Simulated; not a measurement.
**CH$_{2}$O: geometry relaxation**

- system: CH$_{2}$O
- method: RKS PBE0-D4/def2-TZVP

Figures and captions count atoms from 1; the log counts them from 0 in places.

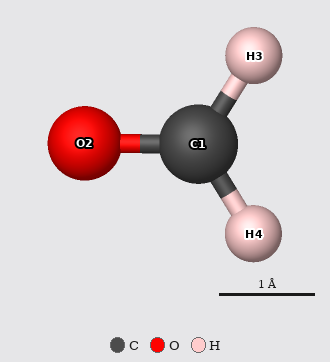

Fig. 1: The input geometry (ball-and-stick view, seen on its broad side; atoms are numbered from 1 in the order of the input).

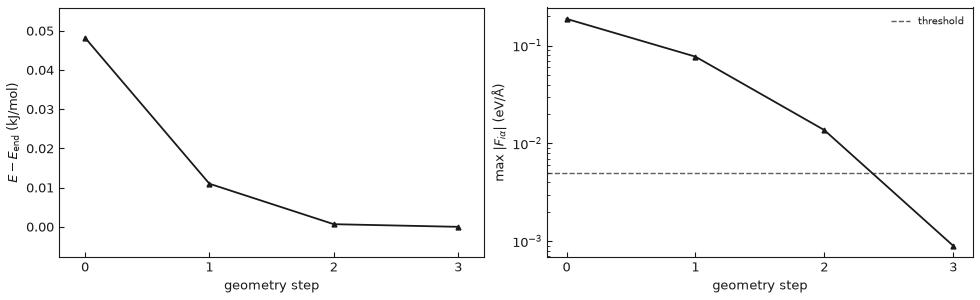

Fig. 2: Progress of the relaxation, step by step (the first geometry is step 0 here and step 1 in the log). The atoms keep their places after the best rigid fit (all moves are under 0.005 Å). Over 3 geometry steps the energy falls by 0.05 kJ/mol. The largest force component goes from 0.19 to 0.0009 eV/Å.

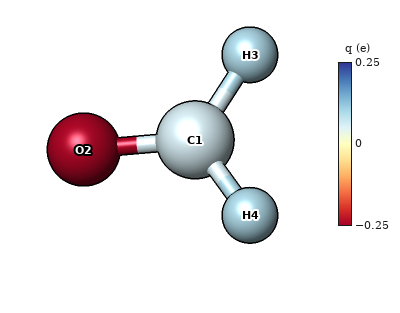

Fig. 3: Mulliken charges, as the colour of each atom (ball-and-stick view, seen at an oblique angle; atoms are numbered from 1 in the order of the input; Mulliken charges depend strongly on the basis). By element: C +0.06, O −0.24 and H +0.09 e.

The input that produced these results follows, with the program's output.

**Input**
```yaml
crystal:
  periodic: [false, false, false]
  atoms:
    - {symbol: C, position_ang: [0.080492, -0.143735, -1.491806]}
    - {symbol: O, position_ang: [0.861557, 0.344263, -0.726414]}
    - {symbol: H, position_ang: [-0.875585, -0.582553, -1.148117]}
    - {symbol: H, position_ang: [0.278805, -0.178706, -2.580799]}
basis:
  gaussian: {orbitals: def2-TZVP}
hamiltonian: {xc: pbe0, dispersion: d4}
relax: {f_tol: 0.005, max_steps: 200}
```

Command:
```bash
dft run in.yaml --threads 4 --pin off --events-out ev --progress --plain --max-ram 9574MiB
```

**Output**
```
Functional definition: PBE0
  name "PBE0"
  cite "Adamo & Barone, J. Chem. Phys. 110, 6158 (1999) doi:10.1063/1.478522"
  cite "Perdew, Burke & Ernzerhof, Phys. Rev. Lett. 77, 3865 (1996) doi:10.1103/PhysRevLett.77.3865"
  parent pbe
  parameter a = 0.25
  parameter kappa = 0.804
  parameter beta = 0.06672455060314922
  exchange = (1 - a)*pbe_x(kappa = kappa, mu = beta*pi^2/3) + a*exact_x
  correlation = pbe_c(beta = beta)
419 factors; their error is unknown
mean field evaluation 1: about -3110.7916 eV, gradient 3.9e1 eV
mean field evaluation 2: about -3105.7804 eV, gradient 6.6e1 eV
mean field evaluation 4: about -3113.4832 eV, gradient 1.8e0 eV
mean field evaluation 8: about -3113.4906 eV, gradient 5.8e-2 eV
mean field -3113.49060009 eV, -114.4186691537 hartree, gradient 2.3e-5 eV, S^2 0.000000; 0 other end points of the search recorded, 0 dependent functions left out
the calculation of the forces begins
reference -3113.49062095 eV, -114.4186699202 hartree; 8, 8 occupied and 66, 66 virtual orbitals, 419 factors
relax step   1: F+E_penalty+E_count = -3113.51021619 eV  Δ(F+E_penalty+E_count) = +0.000e0 eV  max|allowed force component| = 1.881e-1 eV/Å  Δτ_max = 0.0000 Å  (25 SCF iters, accepted)
these checks for a lower state are left out or cut short: starts, cluster_reference, orbital_swaps, neighbouring_geometries, increment
419 factors; their error is unknown
mean field evaluation 16: about -3113.4898 eV, gradient 3.3e-1 eV
mean field -3113.49098271 eV, -114.4186832146 hartree, gradient 3.9e-6 eV, S^2 0.000000; 0 other end points of the search recorded, 0 dependent functions left out
the calculation of the forces begins
reference -3113.49100358 eV, -114.4186839816 hartree; 8, 8 occupied and 66, 66 virtual orbitals, 419 factors
relax step   2: F+E_penalty+E_count = -3113.51060181 eV  Δ(F+E_penalty+E_count) = -3.856e-4 eV  max|allowed force component| = 7.728e-2 eV/Å  Δτ_max = 0.0018 Å  (31 SCF iters, accepted)
these checks for a lower state are left out or cut short: starts, cluster_reference, orbital_swaps, neighbouring_geometries, increment
419 factors; their error is unknown
mean field -3113.49108628 eV, -114.4186870207 hartree, gradient 3.8e-6 eV, S^2 0.000000; 0 other end points of the search recorded, 0 dependent functions left out
the calculation of the forces begins
reference -3113.49110716 eV, -114.4186877881 hartree; 8, 8 occupied and 66, 66 virtual orbitals, 419 factors
relax step   3: F+E_penalty+E_count = -3113.51070854 eV  Δ(F+E_penalty+E_count) = -1.067e-4 eV  max|allowed force component| = 1.371e-2 eV/Å  Δτ_max = 0.0020 Å  (30 SCF iters, accepted)
these checks for a lower state are left out or cut short: starts, cluster_reference, orbital_swaps, neighbouring_geometries, increment
419 factors; their error is unknown
mean field evaluation 32: about -3113.4910 eV, gradient 3.1e-1 eV
mean field -3113.49109386 eV, -114.4186872994 hartree, gradient 3.8e-6 eV, S^2 0.000000; 0 other end points of the search recorded, 0 dependent functions left out
the calculation of the forces begins
reference -3113.49111474 eV, -114.4186880668 hartree; 8, 8 occupied and 66, 66 virtual orbitals, 419 factors
relax step   4: F+E_penalty+E_count = -3113.51071593 eV  Δ(F+E_penalty+E_count) = -7.392e-6 eV  max|allowed force component| = 9.004e-4 eV/Å  Δτ_max = 0.0006 Å  (31 SCF iters, accepted)
419 factors; their error is unknown
mean field -3113.49109386 eV, -114.4186872994 hartree, gradient 3.8e-6 eV, S^2 0.000000; 1 other end points of the search recorded, 0 dependent functions left out
the calculation of the forces begins
reference -3113.49111474 eV, -114.4186880668 hartree; 8, 8 occupied and 66, 66 virtual orbitals, 419 factors
Total energy: -3113.51073681 eV, -114.4194091643 hartree
Atom 0 at     0.083146    -0.142168    -1.489897 Å, force    -0.000423    -0.000271    -0.000467 eV/Å
Atom 1 at     0.862268     0.344772    -0.725197 Å, force     0.000113     0.000073     0.000130 eV/Å
Atom 2 at    -0.876030    -0.583122    -1.150922 Å, force     0.000746     0.000306    -0.000563 eV/Å
Atom 3 at     0.275885    -0.180213    -2.581120 Å, force    -0.000436    -0.000108     0.000900 eV/Å
Dipole moment:    -0.313668    -0.196037    -0.307861 e Å
```

**Trajectory as extended XYZ (Å, eV, eV/Å), 4 frames, from step=1 to step=4**
```
4
Properties=species:S:1:pos:R:3:forces:R:3 step=1 energy=-3113.51022
C     0.0805   -0.1437   -1.4918    0.1881   0.1120   0.1397
O     0.8616    0.3443   -0.7264   -0.1002  -0.0610  -0.0850
H    -0.8756   -0.5826   -1.1481   -0.0487  -0.0274  -0.0230
H     0.2788   -0.1787   -2.5808   -0.0392  -0.0237  -0.0317
4
Properties=species:S:1:pos:R:3:forces:R:3 step=2 energy=-3113.51060
C     0.0818   -0.1429   -1.4909    0.0773   0.0458   0.0563
O     0.8617    0.3444   -0.7260   -0.0309  -0.0184  -0.0235
H    -0.8758   -0.5828   -1.1494   -0.0256  -0.0145  -0.0131
H     0.2775   -0.1794   -2.5808   -0.0209  -0.0129  -0.0196
4
Properties=species:S:1:pos:R:3:forces:R:3 step=3 energy=-3113.51071
C     0.0835   -0.1426   -1.4898   -0.0027   0.0137   0.0022
O     0.8623    0.3450   -0.7250   -0.0074  -0.0097  -0.0090
H    -0.8762   -0.5830   -1.1511    0.0069  -0.0013   0.0009
H     0.2757   -0.1801   -2.5812    0.0031  -0.0026   0.0059
4
Properties=species:S:1:pos:R:3:forces:R:3 step=4 energy=-3113.51072
C     0.0831   -0.1422   -1.4899   -0.0004  -0.0003  -0.0005
O     0.8623    0.3448   -0.7252    0.0001   0.0001   0.0001
H    -0.8760   -0.5831   -1.1509    0.0007   0.0003  -0.0006
H     0.2759   -0.1802   -2.5811   -0.0004  -0.0001   0.0009
```

**Summary**

| quantity | value |
| --- | --- |
| outcome | converged |
| total energy | −3113.5107 eV |
| mean-field energy | −3113.4911 eV |
| dispersion energy | −0.0196 eV |
| SCF solution under orbital rotations | stable |
| largest force (length of the vector) at the end | 0.001 eV/Å |
| dipole moment | 2.31 D |
| hardware | 4 threads of Arm Neoverse V1, 23 GiB of memory available, shared host |
| wall time | 1.4 s (CPU time 4.4 s) |
| peak memory | 0.44 GiB |
